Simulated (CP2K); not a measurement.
# CH3Br (bromomethane): PM3

Aim: the vertical singlet–triplet gap of CH3Br (bromomethane) at PM3, from 2 runs. 

The calculation is run with CP2K 2026.2.

8 further runs of the same task are left out: 6 that didn't finish, 2 set aside as unsound or not needed.

**Measured values to compare with.**

From NIST CCCBDB, for the gas: dipole moment 1.81 D.

The runs below are set against these values where they give the same quantity.

## Step 1: Starting point

CH3Br: 5 atoms, total charge 0, spin state singlet. SMILES: `CBr`. The coordinates come from a PBE0-D4/def2-TZVP relaxation.

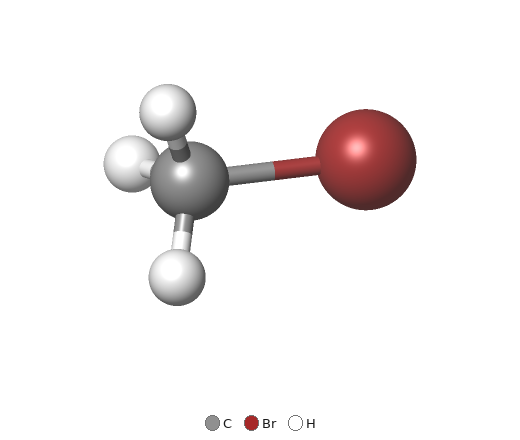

Viewed from a chosen angle; carbon grey, bromine red, hydrogen white.

## Step 2: A single-point energy at PM3

File run.inp:

```
&FORCE_EVAL
  METHOD Quickstep
  &DFT
    &QS
      METHOD PM3
      EPS_DEFAULT 1.0E-10
      &SE
        &COULOMB
          CUTOFF [angstrom] 50
          RC_RANGE [angstrom] 0
        &END COULOMB
        &EXCHANGE
          CUTOFF [angstrom] 50
          RC_RANGE [angstrom] 0
        &END EXCHANGE
      &END SE
    &END QS
    &POISSON
      PERIODIC NONE
      POISSON_SOLVER ANALYTIC
    &END POISSON
    &SCF
      SCF_GUESS ATOMIC
      EPS_SCF 1.0E-06
      MAX_SCF 100
      &DIAGONALIZATION
        ALGORITHM STANDARD
      &END DIAGONALIZATION
      &MIXING
        METHOD DIRECT_P_MIXING
        ALPHA 0.4
      &END MIXING
    &END SCF
    &PRINT
      &MOMENTS
        PERIODIC F
        REFERENCE COM
        MAX_MOMENT 1
      &END MOMENTS
      &MO ON
        ENERGIES T
        OCCUPATION_NUMBERS T
        NDIGITS 6
        &EACH
          QS_SCF 0
        &END EACH
        ADD_LAST NUMERIC
      &END MO
      &HIRSHFELD OFF
      &END HIRSHFELD
    &END PRINT
  &END DFT
  &SUBSYS
    &CELL
      ABC 13.9 14.1 13.8
      PERIODIC NONE
    &END CELL
    &COORD
      C     -0.106300     0.123600     0.088400
      Br     1.001100    -1.164400    -0.833200
      H      0.516500     0.973700     0.351300
      H     -0.506300    -0.354100     0.978000
      H     -0.905000     0.421200    -0.584500
    &END COORD
    &TOPOLOGY
      &CENTER_COORDINATES
      &END CENTER_COORDINATES
    &END TOPOLOGY
  &END SUBSYS
&END FORCE_EVAL
&GLOBAL
  PROJECT_NAME run
  RUN_TYPE ENERGY
  PRINT_LEVEL MEDIUM
&END GLOBAL
```

Started as:

```console
$ OMP_NUM_THREADS=1 cp2k.psmp run.inp > run.out
```

Standard output, cut to the lines that bear on the results:

```text
CP2K| version string:                                       CP2K version 2026.2
[...]
 GLOBAL| Method name                                                        CP2K
[...]
 GLOBAL| Run type                                                         ENERGY
[...]
                             - Atoms:                                          5
[...]
                             - Spherical basis functions:                     11
[...]
 Number of electrons:                                                         14
[...]
     1 P_Mix/Diag. 0.40E+00    0.0     0.63003795       -16.6560473871 -1.67E+01
[...]
    16 DIIS/Diag.  0.97E-07    0.0     0.00000013       -19.0514835679 -5.72E-12
  *** SCF run converged in    16 steps ***
  Core-core repulsion energy [eV]:                            440.78783799416840
  Core Hamiltonian energy [eV]:                              -847.37575918043308
  Two-electron integral energy [eV]:                         -223.65862243199101
  Electronic energy [eV]:                                    -959.20507039642848
  Total energy [eV]:                                         -518.41723240226008
  Atomic reference energy [eV]:                               518.33789338204565
  Heat of formation [kcal/mol]:                                -1.82960141555055
[...]
 SE_DIPOLE| Moment [Debye]          0.86718295      -1.00865658      -0.72176994
 SE_DIPOLE| Derivative [a.u.]       0.00000000       0.00000000       0.00000000
 ENERGY| Total FORCE_EVAL ( QS ) energy [hartree]            -19.051483567872751
[...]
```

Run time: 0.26 s. Hardware: 1 thread of Arm Neoverse V1, shared host.

## Step 3: The triplet, same level

File run.inp:

```
&FORCE_EVAL
    METHOD QS
    &DFT
        MULTIPLICITY 3
        UKS T
        &QS
            METHOD PM3
            EPS_DEFAULT 1.0E-10
            &SE
                &COULOMB
                    CUTOFF [angstrom] 50
                    RC_RANGE [angstrom] 0
                &END COULOMB
                &EXCHANGE
                    CUTOFF [angstrom] 50
                    RC_RANGE [angstrom] 0
                &END EXCHANGE
            &END SE
        &END QS
        &POISSON
            PERIODIC NONE
            POISSON_SOLVER ANALYTIC
        &END POISSON
        &SCF
            SCF_GUESS ATOMIC
            EPS_SCF 1.0E-06
            MAX_SCF 100
            &DIAGONALIZATION
                ALGORITHM STANDARD
            &END DIAGONALIZATION
            &MIXING
                METHOD DIRECT_P_MIXING
                ALPHA 0.4
            &END MIXING
        &END SCF
        &PRINT
            &MOMENTS
                PERIODIC F
                REFERENCE COM
                MAX_MOMENT 1
            &END MOMENTS
            &MO ON
                ENERGIES T
                OCCUPATION_NUMBERS T
                NDIGITS 6
                &EACH
                    QS_SCF 0
                &END EACH
                ADD_LAST NUMERIC
            &END MO
            &HIRSHFELD OFF
            &END HIRSHFELD
        &END PRINT
    &END DFT
    &SUBSYS
        &CELL
            ABC 13.9 14.1 13.8
            PERIODIC NONE
        &END CELL
        &COORD
            C     -0.106300     0.123600     0.088400
            Br     1.001100    -1.164400    -0.833200
            H      0.516500     0.973700     0.351300
            H     -0.506300    -0.354100     0.978000
            H     -0.905000     0.421200    -0.584500
        &END COORD
        &TOPOLOGY
            &CENTER_COORDINATES
            &END CENTER_COORDINATES
        &END TOPOLOGY
    &END SUBSYS
&END FORCE_EVAL
&GLOBAL
    PROJECT_NAME run
    RUN_TYPE ENERGY
    PRINT_LEVEL MEDIUM
&END GLOBAL
```

Started as:

```console
$ OMP_NUM_THREADS=1 cp2k.psmp -i run.inp -o run.out
```

Standard output, cut to the lines that bear on the results:

```text
CP2K| version string:                                       CP2K version 2026.2
[...]
 GLOBAL| Method name                                                        CP2K
[...]
 GLOBAL| Run type                                                         ENERGY
[...]
                             - Atoms:                                          5
[...]
                             - Spherical basis functions:                     11
[...]
 Number of electrons:                                                          8
[...]
     1 P_Mix/Diag. 0.40E+00    0.0     0.42170900       -16.6560473871 -1.67E+01
[...]
    22 DIIS/Diag.  0.13E-06    0.0     0.00000024       -18.9365725703 -4.64E-12
  *** SCF run converged in    22 steps ***
  Core-core repulsion energy [eV]:                            440.78783799416840
  Core Hamiltonian energy [eV]:                              -833.05317860200955
  Two-electron integral energy [eV]:                         -246.05000906037989
  Electronic energy [eV]:                                    -956.07818313219946
  Total energy [eV]:                                         -515.29034513803117
  Atomic reference energy [eV]:                               518.33789338204565
  Heat of formation [kcal/mol]:                                70.27813761924011
[...]
 SE_DIPOLE| Moment [Debye]         -0.68522118       0.75570841       0.45936469
 SE_DIPOLE| Derivative [a.u.]       0.00000000       0.00000000       0.00000000
 ENERGY| Total FORCE_EVAL ( QS ) energy [hartree]            -18.936572570302314
[...]
```

Wall time 0.28 s (1 thread of Arm Neoverse V1, shared host).

## Step 4: Summary of results

Level: PM3.

```
                                        quantity          value
                           singlet: total energy   -19.05148 Eh
                          singlet: dipole moment         1.51 D
                            singlet: HOMO energy      -11.02 eV
                      singlet: heat of formation  -1.8 kcal/mol
                           triplet: total energy   -18.93657 Eh
                          triplet: dipole moment         1.12 D
     triplet: HOMO energy (highest over α and β)       -7.91 eV
                      triplet: heat of formation  70.3 kcal/mol
vertical energy of the triplet above the singlet       3.127 eV
```

What this shows: At this shape the triplet lies 3.13 eV (72 kcal/mol) above the singlet. The measured dipole moment is 1.81 D (NIST CCCBDB); the computed value is 0.30 D (16 %) too low.
